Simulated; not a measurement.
## TlCl (Pm-3m): phonons and vibrational spectra

The cell of TlCl (Pm-3m) is at rest. What are its phonons? After the zone centre comes a 4×4×4 q mesh on a 12×12×12 k mesh.

Calculated with an electronic-structure code; DFT LDA, scalar-relativistic, plane waves, PAW; PAW set soft_1.

The database entry behind the starting cell differs from later determinations by our own check (0.1 to 0.3 % short, probably kX units), so it need not match the best structure at ambient conditions.

**1. Starting point**

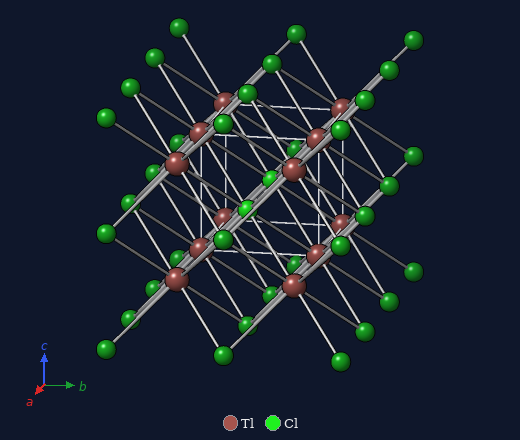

The cell as given, slightly off an axis (thallium brown, chlorine green). 2×1×1 cells are drawn. Some periodic images of atoms are drawn too.

**2. Linear response at the zone centre**

The cell comes from relaxations at this level that are not shown. The zone centre comes first: it holds the modes that light can see, as far as symmetry allows. The response to a homogeneous field gives the Born charges and the dielectric tensor.

File input.yaml:

```yaml
crystal:
  lattice:
    - [3.6939285302, 0.0, 0.0]
    - [0.0, 3.6939285302, 0.0]
    - [0.0, 0.0, 3.6939285302]
  atoms:
    - { symbol: Tl, position: [0.0, 0.0, 0.0] }
    - { symbol: Cl, position: [0.5, 0.5, 0.5] }
kpoints:
  mp_grid: { grid: [12, 12, 12] }
hamiltonian:
  xc: lda
  pseudopotentials: { kind: paw, paw: { folder: soft_1 }, xc_functional: pbe }
scf:
  occupations: { method: fixed }
output:
  eigenvalues: true
phonons:
  method: dfpt
  dielectric: true
  rigid_motions: translations
```

Launch:

```console
$ dft run input.yaml --threads 4 --pin off --max-ram 10240MiB --backend cpu --events-out ev --progress --plain --runs-dir out
```

Numbers of over 12 decimals in the logs are rounded to 6 here.

Output:

```text
Engine: dft, aarch64-unknown-linux-gnu
Pseudopotentials: kind: paw
Pseudopotential: Tl, paw, valence charge 13, recommended cutoff 420 eV (normal), soft_1/Tl.paw
Pseudopotential: Cl, paw, valence charge 7, recommended cutoff 420 eV (normal), soft_1/Cl.paw
Functional definition: SPW92
  exchange = slater_x
  correlation = pw_c
Crystal: 2 atoms, lattice volume = 50.404 Å³
Basis set: ecut = 420 eV, 1021 PW (Γ), exchange–correlation on 50×50×50 points (8 copies of the dense FFT grid, shifted against one another)
Bands: 14, of which v1, the nominal top of the filled ones, is band 10 counted from 1 (9 counted from 0)
Symmetry: 48 space group operations
k-points: 196 of 1728 (irreducible under 8 space group operations, time reversal used)
Non-local potential: Tl, projectors of the file, l = 0: 2, l = 1: 2, l = 2: 2, l = 3: 1
Non-local potential: Cl, projectors of the file, l = 0: 2, l = 1: 2, l = 2: 1
PAW form: soft (Blöchl's): semilocal exchange-correlation on the pseudo side does not see the compensation charge
PAW frozen core: Tl, regenerated for the run's functional, and the local potential with it (the file was generated under x = pbe(κ = 0.804, μ = 0.219515), c = pbe(β = 0.066725))
PAW frozen core: Cl, regenerated for the run's functional, and the local potential with it (the file was generated under x = pbe(κ = 0.804, μ = 0.219515), c = pbe(β = 0.066725))
PAW one-centre angular grid: Tl, 590 points (default); XC on 64 Gauss nodes
PAW one-centre angular grid: Cl, 110 points (default); XC on 64 Gauss nodes
Initial density: superposition of atomic densities (chi_scale 0.1, normalization cell, long waves kept (reshape's long-wave potential 0.00 eV rms))
Initial wavefunctions: pseudopotential atomic-orbital guess
Functional: x = slater, c = lda
SCF iter   1: F=—  HF=-12194.737916 eV  |F-HF|=—  |Δ(HF+E_count)|=         —  Δρ=4.48e-2  dr2=1.97e0  ethr=3.10e-3  ⟨swp⟩=4.2  Hψ=13204  notcnv=0  defer=300
preconditioner: auto → none  [insulator: Δε(μ)=0.875 eV  Ē_g=14.105 eV  n_scr=6 (ndim 8)  ℏωp=23.4 eV  f_vac=0.000  ε∞_Penn≈3.7]
SCF iter   2: F=—  HF=-12194.165150 eV  |F-HF|=—  |Δ(HF+E_count)|=   5.73e-1  Δρ=1.95e-2  dr2=2.91e-1  ethr=3.10e-3  ⟨swp⟩=3.0  Hψ=7344  notcnv=0  defer=324
SCF iter   3: F=—  HF=-12194.064977 eV  |F-HF|=—  |Δ(HF+E_count)|=   1.00e-1  Δρ=4.40e-3  dr2=6.38e-3  ethr=1.45e-3  ⟨swp⟩=2.2  Hψ=5353  notcnv=0  defer=389
SCF iter   4: F=—  HF=-12194.063632 eV  |F-HF|=—  |Δ(HF+E_count)|=   1.35e-3  Δρ=9.29e-4  dr2=3.73e-4  ethr=3.19e-5  ⟨swp⟩=2.1  Hψ=5170  notcnv=0  defer=382
SCF iter   5: F=—  HF=-12194.063584 eV  |F-HF|=—  |Δ(HF+E_count)|=   4.76e-5  Δρ=5.51e-5  dr2=2.13e-6  ethr=1.86e-6  ⟨swp⟩=2.5  Hψ=4679  notcnv=0  defer=382
SCF iter   6: F=—  HF=-12194.063582 eV  |F-HF|=—  |Δ(HF+E_count)|=   2.48e-6  Δρ=1.60e-5  dr2=1.47e-7  ethr=1.06e-8  ⟨swp⟩=2.0  Hψ=4698  notcnv=0  defer=151
SCF iter   7: F=—  HF=-12194.063582 eV  |F-HF|=—  |Δ(HF+E_count)|=   3.20e-8  Δρ=1.73e-6  dr2=2.51e-9  ethr=7.36e-10  ⟨swp⟩=2.7  Hψ=4410  notcnv=0  defer=146
SCF iter   8: F=-12194.063582 eV  HF=-12194.063582 eV  |F-HF|=2.18e-11  |Δ(HF+E_count)|=  7.11e-10  Δρ=1.75e-7  dr2=2.64e-11  ethr=1.00e-12  ⟨swp⟩=9.7  Hψ=20082  notcnv=0
SCF 1 converged in 8 iterations: F = -12194.063582 eV  dr2 = 2.64e-11
  greatest PAW one-centre occupation: 0.967 electrons in one spin orbital (limit 2), on the Tl atom at site 0 (counted from 0), in its partial waves of l = 2
DFPT response loops at Γ: preconditioner auto → none (the input reference at scf.mixing.eps_inf says where Resta's filter doesn't serve); β = 0.50; Broyden in place of MSR1
── the response to a field inside a basis, on 12×12×12 k-points: an SCF that follows is theirs, and a resumed run solves both again ──
Bands: 11, of which v1, the nominal top of the filled ones, is band 10 counted from 1 (9 counted from 0)
k-points: 56 of 1728
Initial density: handed on by an earlier stage of this run
Initial wavefunctions: pseudopotential atomic-orbital guess (no wavefunctions were taken with the density)
Eigensolver: Dense (56 Hₖ)
SCF iter   1: F=—  HF=-12194.062319 eV  |F-HF|=—  |Δ(HF+E_count)|=         —  Δρ=7.49e-5  dr2=3.88e-7  ethr=1.00e-1
preconditioner: auto → none  [insulator: Δε(μ)=1.995 eV  Ē_g=11.140 eV  n_scr=6 (ndim 8)  ℏωp=23.4 eV  f_vac=0.000  ε∞_Penn≈5.4]
SCF iter   2: F=-12194.062319 eV  HF=-12194.062319 eV  |F-HF|=9.80e-8  |Δ(HF+E_count)|=   2.84e-7  Δρ=3.67e-5  dr2=9.44e-8  ethr=1.94e-9
SCF 1 converged in 2 iterations: F = -12194.062319 eV  dr2 = 9.44e-8
DFPT response loops at Γ: mixed as the last ones told, above
WARN: field response: ε∞ stands inside a basis, on 12×12×12 points; the force constants stand on the 12×12×12 k-mesh, whose period is 12.96 times the interband length at k = (0.0000, 0.0000, -0.5000), direct gap 1.576 eV, under 14: take them and everything formed from them as unconverged, and compare with a denser kpoints.mp_grid
SCF converged after 8 iterations
Free energy (F): -12194.063582 eV
Harris-Foulkes:  -12194.063582 eV  (|F-HF|=2.18e-11)
Internal energy: -12194.063582 eV  (E = F + TS)
E sigma→0 (E₀):  -12194.063582 eV
Fermi energy:    6.626473 eV
--- Per-component energies (eV) ---
  E_band       = -17.537374
  E_kinetic    = 418.524257
  E_local      = -1040.263526  (includes V_loc(G=0)·N_el)
  E_nonlocal   = 352.749648
  E_hartree    = 368.414691
  E_xc         = -292.160648
  E_vxc        = -241.526996  (∫ρ·V_xc dr)
  E_paw        = -10511.325697  (= ΣΔE_a)
  E_vpaw       = -243.850234  (= ΣTr[D̂ρ^β])
  E_aug_tail   = 0.000076  (compensation charges beyond the density's cutoff)
  E_ewald      = -1490.051435
  E_core_change = 0.049051  (= ΣΔE_core)
  E_smearing   = -0.000000  (= −TS)
  E_closure    = 0.000000  (closes the sum)
  Σ components = -12194.063582   (vs F -12194.063582, Δ=0.00e0)
--- Band table (eV; the first three rows and the last of 196) ---
  k-point 0: bands = [... 6 lower, 1.6229, 4.5529, 4.5529, 4.5529, 13.9076, 13.9076, 14.7033, 14.7033]
  k-point 1: bands = [... 6 lower, 1.5144, 4.5886, 4.5886, 4.6408, 13.3297, 13.9447, 14.5785, 14.5785]
  k-point 2: bands = [... 6 lower, 1.2383, 4.6882, 4.6882, 4.8848, 12.2031, 14.0519, 14.2436, 14.2436]
  k-point 195: bands = [... 6 lower, 4.0354, 4.0354, 4.0354, 4.4196, 8.4819, 8.4819, 8.4819, 19.8554]
--- Phonons (Γ-DFPT): 2 representative perturbations + reference, on 196 of 1728 k-points (Σ response iterations 6) ---
  k mesh reduced under 8 symmetry operations, with k and −k counted as one. Each operation leaves every solved perturbation unchanged. A smaller set is not considered because the run solves the response to a homogeneous field
  ASR residual: 3.186e-5 → 0.000e0 eV/Å²; symmetrization residual: 9.174e-7 eV/Å²
  ASR residual per site (eV/Å²): 3.19e-5 9.45e-6
  Γ frequencies (cm⁻¹): 0.00 0.00 0.00 64.13 64.13 64.13
  ε∞ (high-frequency dielectric tensor):
        6.329619     0.000000     0.000000
        0.000000     6.329619    -0.000000
        0.000000    -0.000000     6.329619
  ε⁰ (static dielectric tensor: ions relaxed, cell fixed):
       43.407667     0.000000     0.000000
        0.000000    43.407667    -0.000000
        0.000000    -0.000000    43.407667
  ε⁰ − ε∞ (ionic part):
       37.078048     0.000000     0.000000
        0.000000    37.078048     0.000000
        0.000000     0.000000    37.078048
  softest optical mode at Γ: 64.13 cm⁻¹; the repairs (sum rule, projections) moved no ω² at Γ by more than (0.34 cm⁻¹)²
  Born effective charges Z* (e; rows j = field, columns β = displacement):
    site 0:
         2.17221    0.00000    0.00000
         0.00000    2.17221   -0.00000
         0.00000    0.00000    2.17221
    site 1:
        -2.17221   -0.00000    0.00000
        -0.00000   -2.17221    0.00000
         0.00000   -0.00000   -2.17221
  Z* charge neutrality: 1.981e-3 e pre-enforcement
  solved inside a basis spanned on kpoints, on 12×12×12 k-points, its susceptibility summed on 16×16×16: ε∞ is read to err by 2.2e-2, Z* by 1.5e-2 e (field_mesh: kpoints solves on kpoints); Z* is corrected for what the basis lacks
  optical modes at Γ without the LO–TO term, one row a degenerate level:
      ω (cm⁻¹)  modes    IR ((D/Å)²/amu)
         64.13      3            10.8103
  optical modes at Γ + LO–TO along q̂ = [1.0000, 0.0000, 0.0000]:
      ω (cm⁻¹)  modes    IR ((D/Å)²/amu)
         64.13      2             7.2069
        167.93      1             3.6034
  optical modes at Γ + LO–TO along q̂ = [0.0000, 1.0000, 0.0000]:
      ω (cm⁻¹)  modes    IR ((D/Å)²/amu)
         64.13      2             7.2069
        167.93      1             3.6034
  optical modes at Γ + LO–TO along q̂ = [0.0000, 0.0000, 1.0000]:
      ω (cm⁻¹)  modes    IR ((D/Å)²/amu)
         64.13      2             7.2069
        167.93      1             3.6034
```

The job ended after 17 s (4 threads of Arm Neoverse V2, shared host; peak memory 0.66 GiB).

This step gave:

```yaml
gap_on_the_k_mesh: 1.576 eV
volume_per_atom: 25.20 Å³
sum_rule_residual_before_enforcement: 3.19e-5 eV/Å²
miss_of_the_charge_sum_rule: 0.001981 e
estimated_error_of_the_dielectric_tensor: 0.02165
estimated_error_of_the_born_charges: 0.01515 e
point_group: m-3m
highest_optical_mode_at_the_zone_centre_no_lo_to_term: 64.13 cm⁻¹
lowest_optical_zone_centre_mode: 64.13 cm⁻¹
mean_high_frequency_dielectric_constant: 6.330
largest_born_charge_third_of_the_trace: 2.172 e
mean_static_dielectric_constant: 43.41
top_of_the_zone_centre_spectrum_with_the_field: 167.9 cm⁻¹
```

Without the LO-TO term. Patterns of degenerate modes are one choice out of their space. Modes at Γ, with each element's share of the kinetic energy:

| mode | frequency (cm⁻¹) | symmetry | Tl % | Cl % |
| --- | --- | --- | --- | --- |
| 1 | 0.0 | acoustic | 85 | 15 |
| 2 | 0.0 | acoustic | 85 | 15 |
| 3 | 0.0 | acoustic | 85 | 15 |
| 4 | 64.1 | T1u | 15 | 85 |
| 5 | 64.1 | T1u | 15 | 85 |
| 6 | 64.1 | T1u | 15 | 85 |

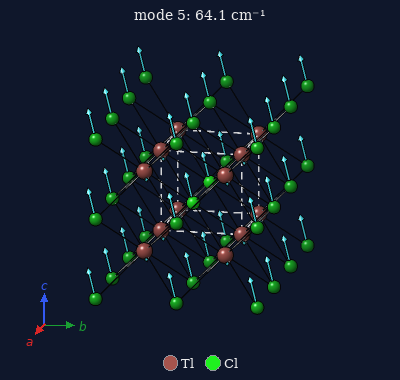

Displacement patterns of mode 5 at Γ; arrows are exaggerated. 2×1×1 cells are drawn. Some periodic images of atoms are drawn too.

Optical modes at the zone centre, without and with the macroscopic field of the longitudinal modes; each column is sorted by frequency, so a row need not hold one and the same mode. Modes with and without the field, by row:

| rank among optical modes | no field (cm⁻¹) | q along (1, 0, 0) (cm⁻¹) |
| --- | --- | --- |
| 1 | 64.1 | 64.1 |
| 2 | 64.1 | 64.1 |
| 3 | 64.1 | 167.9 |

Born charge (rows field, columns displacement) (e), principal values of the symmetric part by kind of site:

| atom | atoms with these values | low | middle | high | mean |
| --- | --- | --- | --- | --- | --- |
| Tl1 | 1 | 2.17 | 2.17 | 2.17 | 2.17 |
| Cl2 | 1 | -2.17 | -2.17 | -2.17 | -2.17 |

In full for Cl2:

```
-2.17  0.00  0.00
 0.00 -2.17  0.00
 0.00  0.00 -2.17
```

High-frequency dielectric tensor:

```
6.33 0.00 0.00
0.00 6.33 0.00
0.00 0.00 6.33
```

Static dielectric tensor (ions relaxed, fixed cell):

```
43.41  0.00  0.00
 0.00 43.41  0.00
 0.00  0.00 43.41
```

Transverse modes. Lines of the infrared spectrum (strongest = 100):

| position (cm⁻¹) | label | relative intensity |
| --- | --- | --- |
| 64 | T1u | 100 |

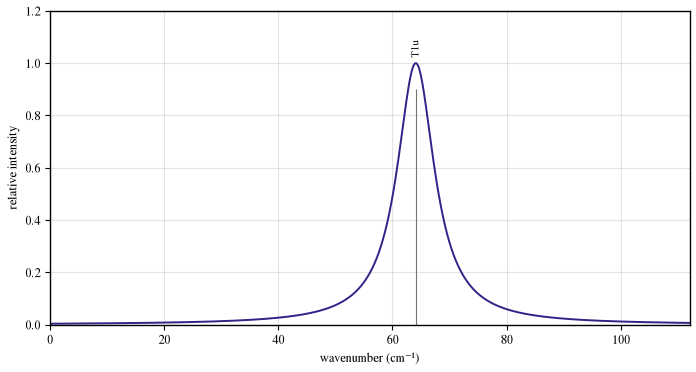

The infrared spectrum, broadened with Lorentzians of width 8 cm⁻¹; bars mark the lines.

Before it was imposed, the acoustic sum rule was missed by 3.2e-5 eV/Å² and the charge sum rule by 0.0020 e. Small misses are needed for a sound result but don't prove that mesh and cutoff are converged. The lowest optical mode is real, 64.1 cm⁻¹.

The log warns of the k mesh: “the force constants stand on the 12×12×12 k-mesh, whose period is 12.96 times the interband length at k = (0.0000, 0.0000, -0.5000), direct gap 1.576 eV, under 14: take them and everything formed from them as unconverged”.

(Continued in part 2 of 2.)

[Logs are printed without paths, hosts, clocks, repeated set-up lines and the standing remarks that a program may print on its own settings, such as how far it seeks lower states.]

[Hosts, paths, dates, database ids (printed as entryN), source tags and the programs' standing remarks are cut or masked in the printed files.]
